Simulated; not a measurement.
# Li vacancy in Li₂CdCl₄: how the atoms around it move

A Li vacancy in Li₂CdCl₄, a crystal with space group Imma: charge state +1, in a supercell of 55 atoms. The atoms were relaxed with PBEsol.

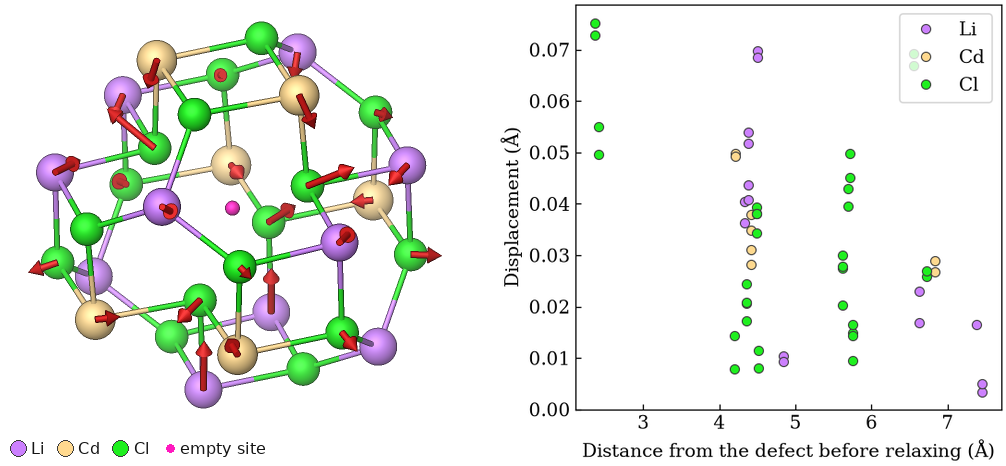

Left: the surroundings of the defect before relaxing, with arrows 20 times as long as the displacements. Right: how far each atom moves.

The nearest neighbours of the empty site are four Cl. Their distance from it grows from 2.39 to 2.45 Å on average. The largest displacement is 0.08 Å; beyond 5.3 Å, half the shortest distance between a defect and its periodic image, no atom moves by more than 0.07 Å.

The run (relaxation of atoms, PBEsol, Li15Cd8Cl32, 55 atoms, charge +1, k-mesh 1×1×1, cutoff 420 eV) took 94 s on 4 threads of Arm Neoverse V1, shared host.
